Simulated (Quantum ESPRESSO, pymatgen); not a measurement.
## FeCO3 (Siderite): a ladder of relaxations against experiment

A determination of FeCO3 (Siderite) (doi:10.1524/zkri.1981.156.3-4.233, 1981; from the Crystallography Open Database) has the symmetry R-3c by its coordinates and, in the standard setting, a = 4.6916 Å, c = 15.3796 Å; the temperature isn't stated. Of 2 other database entries left by a screen for date, conditions and known doubts (one for each paper, copies merged, outliers from papers on other subjects dropped), 2 agree within 0.3 % on the edges; their volumes differ by -0.2 to -0.2 %. An edge of 4.6909 Å at 300 K is reported in pmc:4284511. The runs start from another database entry of the same phase, not among these (a = 4.6940 Å, c = 15.4300 Å). The calculations give a static lattice, without the thermal and zero-point expansion that the measured cell holds, so a cell somewhat smaller than measured can be the better one. How near does each level of theory come, and at what cost?

Program: Quantum ESPRESSO 7.5. Level of theory: plane-wave DFT, scalar-relativistic, without spin-orbit coupling; levels PBEsol, LDA, vdW-DF-cx and PBEsol-D3(BJ), program as each step says. Results are calculated unless marked as measured.

**1. The structure**

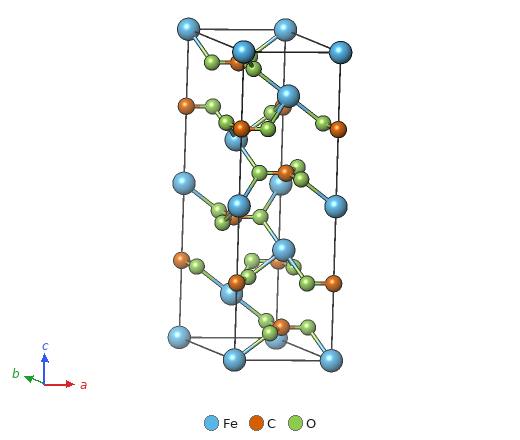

Start, viewed slightly off an axis; iron blue, carbon orange, oxygen green. This picture shows the conventional cell, with its axes. Bonds to atoms that aren't drawn are left out. Some periodic images of atoms are drawn too.

**2. PBEsol, the base run (Quantum ESPRESSO, GBRV 1.5 ultrasoft)**

PBEsol is the base level; it sets the cell against which the other runs are read. The cutoff is 544 eV.

File pw.in:

```
&control
  calculation = 'vc-relax'
  pseudo_dir = './'
  outdir = './tmp'
  disk_io = 'none'
  tstress = .true.
  tprnfor = .true.
  forc_conv_thr = 3.89e-04
  etot_conv_thr = 1.0e-4
  nstep = 60
/
&system
  ibrav = 0
  nat = 10
  ntyp = 3
  ecutwfc = 40
  ecutrho = 240
  occupations = 'smearing'
  smearing = 'fd'
  degauss = 0.00367
  nspin = 2
  starting_magnetization(1) = 0.60
/
&electrons
  conv_thr = 5.0e-08
  mixing_beta = 0.4
  electron_maxstep = 120
/
&ions
/
&cell
  press_conv_thr = 0.15
/
ATOMIC_SPECIES
  Fe 55.845 fe_pbesol_v1.5.uspp.F.UPF
  C 12.011 c_pbesol_v1.2.uspp.F.UPF
  O 15.999 o_pbesol_v1.2.uspp.F.UPF
CELL_PARAMETERS angstrom
  2.34700000 1.35504108 5.14333333
  -2.34700000 1.35504108 5.14333333
  0.00000000 -2.71008216 5.14333333
ATOMIC_POSITIONS crystal
  Fe 0.00000000 0.00000000 0.00000000
  Fe 0.50000000 0.50000000 0.50000000
  C 0.25000000 0.25000000 0.25000000
  C 0.75000000 0.75000000 0.75000000
  O 0.52440000 0.97560000 0.25000000
  O 0.25000000 0.52440000 0.97560000
  O 0.97560000 0.25000000 0.52440000
  O 0.47560000 0.02440000 0.75000000
  O 0.75000000 0.47560000 0.02440000
  O 0.02440000 0.75000000 0.47560000
K_POINTS automatic
  7 7 7 0 0 0
```

Run with:

```sh
$ OMP_NUM_THREADS=1 mpirun -n 8 pw.x -nk 8 -in pw.in > pw.x.log
```

The program printed:

```text
Program PWSCF v.7.5 starts

     This program is part of the open-source Quantum ESPRESSO suite
     for quantum simulation of materials; please cite
         "P. Giannozzi et al., J. Phys.:Condens. Matter 21 395502 (2009);
         "P. Giannozzi et al., J. Phys.:Condens. Matter 29 465901 (2017);
         "P. Giannozzi et al., J. Chem. Phys. 152 154105 (2020);
          URL
     in publications or presentations arising from this work. More details at

     Parallel version (MPI & OpenMP), running on       8 processor cores
     Number of MPI processes:                 8
     Threads/MPI process:                     1

     MPI processes distributed on     1 nodes
     52590 MiB available memory on the printing compute node when the environment starts

     Current dimensions of program PWSCF are:
     Max number of different atomic species (ntypx) = 10
     Max number of k-points (npk) =  40000
     Max angular momentum in pseudopotentials (lmaxx) =  4
     Message from routine setup:
     using ibrav=0 with symmetry is DISCOURAGED, use correct ibrav instead

     K-points division:     npool     =       8
     Subspace diagonalization in iterative solution of the eigenvalue problem:
     a serial algorithm will be used

     G-vector sticks info
     --------------------
     sticks:   dense  smooth     PW     G-vecs:    dense   smooth      PW
     Sum        1705    1129    351                41525    22575    3873

     Using Slab Decomposition

     bravais-lattice index     =            0
     lattice parameter (alat)  =      10.9862  a.u.
     unit-cell volume          =     662.3051 (a.u.)^3
     number of atoms/cell      =           10
     number of atomic types    =            3
     number of electrons       =        76.00
     number of Kohn-Sham states=           46
     kinetic-energy cutoff     =      40.0000  Ry
     charge density cutoff     =     240.0000  Ry
     scf convergence threshold =      5.0E-08
     mixing beta               =       0.4000
     number of iterations used =            8  plain     mixing
     energy convergence thresh.=      1.0E-04
     force convergence thresh. =      3.9E-04
     press convergence thresh. =      1.5E-01
     Exchange-correlation= SLA  PW   PSX  PSC
                           (   1   4  10   8   0   0   0)
     nstep                     =           60

     celldm(1)=  10.986190  celldm(2)=   0.000000  celldm(3)=   0.000000
     celldm(4)=   0.000000  celldm(5)=   0.000000  celldm(6)=   0.000000

     crystal axes: (cart. coord. in units of alat)
               a(1) = (   0.403706   0.233080   0.884701 )
               a(2) = (  -0.403706   0.233080   0.884701 )
               a(3) = (   0.000000  -0.466159   0.884701 )

     reciprocal axes: (cart. coord. in units 2 pi/alat)
               b(1) = (  1.238526  0.715063  0.376775 )
               b(2) = ( -1.238526  0.715063  0.376775 )
               b(3) = (  0.000000 -1.430127  0.376775 )

     PseudoPot. # 1 for Fe read from file:
     ./fe_pbesol_v1.5.uspp.F.UPF
     Pseudo is Ultrasoft + core correction, Zval = 16.0
     Generated by new atomic code, or converted to UPF format
     Using radial grid of  861 points,  6 beta functions with:
                l(1) =   0
                l(2) =   0
                l(3) =   1
                l(4) =   1
                l(5) =   2
                l(6) =   2
     Q(r) pseudized with  8 coefficients,  rinner =    1.000   1.000   1.000
                                                       1.000   1.000

     PseudoPot. # 2 for C  read from file:
     ./c_pbesol_v1.2.uspp.F.UPF
     Pseudo is Ultrasoft + core correction, Zval =  4.0
     Generated by new atomic code, or converted to UPF format
     Using radial grid of  721 points,  4 beta functions with:
                l(1) =   0
                l(2) =   0
                l(3) =   1
                l(4) =   1
     Q(r) pseudized with  8 coefficients,  rinner =    1.100   1.100   1.100

     PseudoPot. # 3 for O  read from file:
     ./o_pbesol_v1.2.uspp.F.UPF
     Pseudo is Ultrasoft + core correction, Zval =  6.0
     Generated by new atomic code, or converted to UPF format
     Using radial grid of  737 points,  5 beta functions with:
[...]
Q(r) pseudized with  8 coefficients,  rinner =    0.900   0.900   0.900
                                                       0.900   0.900

     atomic species   valence    mass     pseudopotential
     Fe               16.00    55.84500     Fe( 1.00)
     C                 4.00    12.01100     C ( 1.00)
     O                 6.00    15.99900     O ( 1.00)

     Starting magnetic structure
     atomic species   magnetization
     Fe              0.600
     C               0.000
     O               0.000

     12 Sym. Ops., with inversion, found ( 6 have fractional translation)

   Cartesian axes

     site n.     atom                  positions (alat units)
         1        Fe     tau(   1) = (   0.0000000   0.0000000   0.0000000  )
         2        Fe     tau(   2) = (   0.0000000   0.0000000   1.3270513  )
         3        C      tau(   3) = (   0.0000000   0.0000000   0.6635256  )
         4        C      tau(   4) = (   0.0000000  -0.0000000   1.9905769  )
[...]
Fe               16.00    55.84500     Fe( 1.00)
     C                 4.00    12.01100     C ( 1.00)
     O                 6.00    15.99900     O ( 1.00)

     Starting magnetic structure
     atomic species   magnetization
     Fe              0.252
     C               0.008
     O               0.021

     12 Sym. Ops., with inversion, found ( 6 have fractional translation)

   Cartesian axes

     site n.     atom                  positions (alat units)
         1        Fe     tau(   1) = (   0.0000000  -0.0000000  -0.0000000  )
         2        Fe     tau(   2) = (   0.0000000   0.0000000   1.2798659  )
         3        C      tau(   3) = (   0.0000000   0.0000000   0.6399329  )
         4        C      tau(   4) = (   0.0000000  -0.0000000   1.9197988  )
         5        O      tau(   5) = (  -0.1795599   0.2321334   1.4931769  )
         6        O      tau(   6) = (  -0.1112534  -0.2715702   1.4931769  )
         7        O      tau(   7) = (   0.2908134   0.0394368   1.4931769  )
         8        O      tau(   8) = (   0.1795599  -0.2321334   1.0665549  )
         9        O      tau(   9) = (   0.1112534   0.2715702   1.0665549  )
        10        O      tau(  10) = (  -0.2908134  -0.0394368   1.0665549  )

     number of k points=    44  Fermi-Dirac smearing, width (Ry)=  0.0037
     [... k-point list left out ...]

     Dense  grid:    39791 G-vectors     FFT dimensions: (  54,  54,  54)

     Smooth grid:    21673 G-vectors     FFT dimensions: (  48,  48,  48)

     Estimated max dynamical RAM per process >     100.37 MB

     Estimated total dynamical RAM >     666.92 MB

     Check: negative core charge=   -0.000016
     Generating pointlists ...

     Initial potential from superposition of free atoms

     starting charge      73.9999, renormalised to      76.0000
     Starting wfcs are   58 randomized atomic wfcs

[...]
per-process dynamical memory:    78.5 Mb

     Self-consistent Calculation

[...]
total energy              =    -716.72197807 Ry
[...]
iteration # 12     ecut=    40.00 Ry     beta= 0.40
     Davidson diagonalization with overlap
     ethr =  4.13E-10,  avg # of iterations =  2.0

     total cpu time spent up to now is      472.4 secs

     total energy              =    -716.72197846 Ry
     estimated scf accuracy    <       0.00000002 Ry

     total magnetization       =     8.00 Bohr mag/cell
     absolute magnetization    =     8.01 Bohr mag/cell

     iteration # 13     ecut=    40.00 Ry     beta= 0.40
     Davidson diagonalization with overlap
     ethr =  2.02E-11,  avg # of iterations =  2.0

     total cpu time spent up to now is      477.2 secs

     total energy              =    -716.72197850 Ry
     estimated scf accuracy    <       0.00000001 Ry

     total magnetization       =     8.00 Bohr mag/cell
     absolute magnetization    =     8.01 Bohr mag/cell

     iteration # 14     ecut=    40.00 Ry     beta= 0.40
     Davidson diagonalization with overlap
     ethr =  1.82E-11,  avg # of iterations =  2.0

     total cpu time spent up to now is      481.7 secs

     total energy              =    -716.72197853 Ry
     estimated scf accuracy    <          1.2E-09 Ry

     total magnetization       =     8.00 Bohr mag/cell
     absolute magnetization    =     8.01 Bohr mag/cell

     iteration # 15     ecut=    40.00 Ry     beta= 0.40
     Davidson diagonalization with overlap
     ethr =  1.62E-12,  avg # of iterations =  2.1

     total cpu time spent up to now is      486.5 secs

     total energy              =    -716.72197854 Ry
     estimated scf accuracy    <          7.5E-10 Ry

     total magnetization       =     8.00 Bohr mag/cell
     absolute magnetization    =     8.01 Bohr mag/cell

     iteration # 16     ecut=    40.00 Ry     beta= 0.40
     Davidson diagonalization with overlap
     ethr =  9.88E-13,  avg # of iterations =  2.0

     Magnetic moment per site  (integrated on atomic sphere of radius R)
[...]
atom   6 (R=0.091)  charge=  3.3029  magn=  0.0690
     atom   7 (R=0.091)  charge=  3.3029  magn=  0.0690
     atom   8 (R=0.091)  charge=  3.3029  magn=  0.0690
     atom   9 (R=0.091)  charge=  3.3029  magn=  0.0690
     atom  10 (R=0.091)  charge=  3.3029  magn=  0.0690

     total cpu time spent up to now is      491.1 secs

     End of self-consistent calculation
     [... eigenvalues left out ...]
     the Fermi energy is    10.1297 ev

!    total energy              =    -716.72197854 Ry
     estimated scf accuracy    <          4.2E-11 Ry
     smearing contrib. (-TS)   =      -0.00607233 Ry
     internal energy E=F+TS    =    -716.71590621 Ry

     The total energy is F=E-TS. E is the sum of the following terms:
     one-electron contribution =    -386.03355408 Ry
     hartree contribution      =     231.22889830 Ry
     xc contribution           =    -108.53406078 Ry
     ewald contribution        =    -453.37718965 Ry

     total magnetization       =     8.00 Bohr mag/cell
     absolute magnetization    =     8.01 Bohr mag/cell

     convergence has been achieved in  16 iterations

     Forces acting on atoms (cartesian axes, Ry/au):

[...]
atom    6 type  3   force =    -0.00002653    0.00004594    0.00000000
     atom    7 type  3   force =    -0.00002653   -0.00004594   -0.00000000
     atom    8 type  3   force =    -0.00005305   -0.00000000   -0.00000000
     atom    9 type  3   force =     0.00002653   -0.00004594    0.00000000
     atom   10 type  3   force =     0.00002653    0.00004594    0.00000000

     Total force =     0.000130     Total SCF correction =     0.000004

     Computing stress (Cartesian axis) and pressure

          total   stress  (Ry/bohr**3)                   (kbar)     P=        0.22
   0.00000110   0.00000000   0.00000000            0.16        0.00        0.00
   0.00000000   0.00000110  -0.00000000            0.00        0.16       -0.00
   0.00000000   0.00000000   0.00000236            0.00        0.00        0.35

     Message from routine punch:
     Nothing written, as per user request (disk_io='none')

     [... timings left out ...]
=------------------------------------------------------------------------------=
   JOB DONE.
=------------------------------------------------------------------------------=
```

Elapsed: 8.2 min, on 8 MPI ranks of Arm Neoverse V1, shared host; peak memory 1.3 GiB.

Relaxation path:

| step | energy less that of the first step (eV) | largest force (eV/Å) | volume (Å³) |
| --- | --- | --- | --- |
| 1 | 0.0000 | 0.5440 | 98.14 |
| 2 | -0.0470 | 0.0825 | 96.87 |
| 3 | -0.0736 | 0.0438 | 93.16 |
| 4 | -0.0786 | 0.0490 | 94.08 |
| 5 | -0.0796 | 0.0526 | 94.11 |
| 6 | -0.0805 | 0.0458 | 94.09 |
| 7 | -0.0815 | 0.0337 | 94.03 |
| 8 | -0.0823 | 0.0128 | 93.95 |
| 9 | -0.0825 | 0.0000 | 93.89 |
| 10 | -0.0768 | 0.0014 | 93.89 |

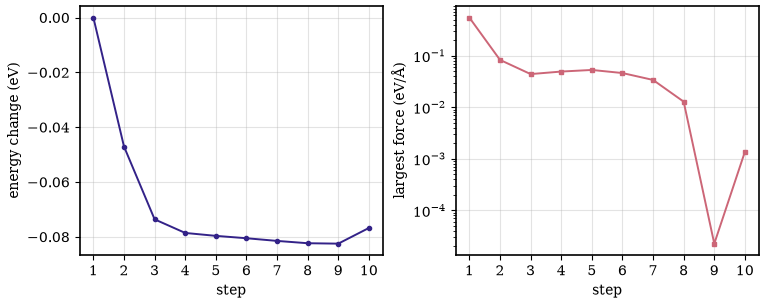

Energy and largest force along the relaxation.

| conventional cell, symmetrised | before | after | change |
| --- | --- | --- | --- |
| a (Å) | 4.694 | 4.675 | -0.4 % |
| b (Å) | 4.694 | 4.675 | -0.4 % |
| c (Å) | 15.430 | 14.881 | -3.6 % |
| volume (Å³/atom) | 9.81 | 9.39 | -4.3 % |

The atoms that moved most (Å, as changes of fractional coordinates times the final cell):

| atom | dx | dy | dz | length |
| --- | --- | --- | --- | --- |
| O5 | 0.011 | 0.000 | 0.000 | 0.011 |
| O8 | -0.011 | 0.000 | 0.000 | 0.011 |
| O7 | -0.005 | -0.009 | 0.000 | 0.011 |
| O6 | -0.005 | 0.009 | 0.000 | 0.011 |
| O10 | 0.005 | 0.009 | 0.000 | 0.011 |
| O9 | 0.005 | -0.009 | 0.000 | 0.011 |

Final coordinates:

```
CELL_PARAMETERS angstrom
2.33747 1.34954 4.96045
-2.33747 1.34954 4.96045
0.00000 -2.69908 4.96045
ATOMIC_POSITIONS crystal
Fe 0.00000 0.00000 0.00000
Fe 0.50000 0.50000 0.50000
C 0.25000 0.25000 0.25000
C 0.75000 0.75000 0.75000
O 0.52670 0.97330 0.25000
O 0.25000 0.52670 0.97330
O 0.97330 0.25000 0.52670
O 0.47330 0.02670 0.75000
O 0.75000 0.47330 0.02670
O 0.02670 0.75000 0.47330
```

Quantum ESPRESSO ends a cell relaxation with one calculation on a basis chosen anew, whose energy isn't comparable with those of the walk. The program keeps the symmetry of the start, so no distortion to lower symmetry was tested.

Conventional cell: a = 4.6749 Å (-0.36 %), c = 14.8814 Å (-3.24 %); volume 9.389 Å³ an atom; total moment 8.00 μB a primitive cell.

PBEsol: volume error -3.9 %. Part of it may come from the ferromagnetic order that the start imposes.

**3. LDA**

LDA binds too strongly as a rule, so it should give a small cell.

pw.in: that of step 2 with these lines changed.

```diff
@@ -34,5 +34,5 @@
 ATOMIC_SPECIES
-  Fe 55.845 fe_pbesol_v1.5.uspp.F.UPF
-  C 12.011 c_pbesol_v1.2.uspp.F.UPF
-  O 15.999 o_pbesol_v1.2.uspp.F.UPF
+  Fe 55.845 fe_lda_v1.5.uspp.F.UPF
+  C 12.011 c_lda_v1.2.uspp.F.UPF
+  O 15.999 o_lda_v1.2.uspp.F.UPF
 CELL_PARAMETERS angstrom
```

The program printed:

```text
[banner, memory and clock lines left out]
Program PWSCF v.7.5 starts

          URL

     Message from routine setup:
     using ibrav=0 with symmetry is DISCOURAGED, use correct ibrav instead

     G-vector sticks info

     bravais-lattice index     =            0
     lattice parameter (alat)  =      10.9862  a.u.
     unit-cell volume          =     662.3051 (a.u.)^3
     number of atoms/cell      =           10
[...]
Computing stress (Cartesian axis) and pressure

          total   stress  (Ry/bohr**3)                   (kbar)     P=        0.59
[...]
0.00000000   0.00000330  -0.00000000            0.00        0.49       -0.00
  -0.00000000  -0.00000000   0.00000541           -0.00       -0.00        0.80

     Message from routine punch:
     Nothing written, as per user request (disk_io='none')

     [... timings left out ...]
[key lines of the parts left out:]
!    total energy              =    -717.37643100 Ry
total magnetization       =     8.00 Bohr mag/cell
the Fermi energy is    10.4968 ev
convergence has been achieved in  12 iterations
```

Wall time 7.1 min (8 MPI ranks); peak memory 1 GiB.

Conventional cell: a = 4.6303 Å (-1.31 %), c = 14.4612 Å (-5.97 %); volume 8.950 Å³ an atom; total moment 8.00 μB a primitive cell.

LDA: volume error -8.4 %, against -3.9 % for PBEsol; the edges move by 2.82 % at most.

(Part 1 of 2 ends here.)

[Logs are printed without paths, hosts, clocks, repeated set-up lines and the standing remarks that a program may print on its own settings, such as how far it seeks lower states.]

[Hosts, paths, dates, database ids (printed as entryN), source tags and the programs' standing remarks are cut or masked in the printed files.]

[Quantum ESPRESSO's closing line is left out.]
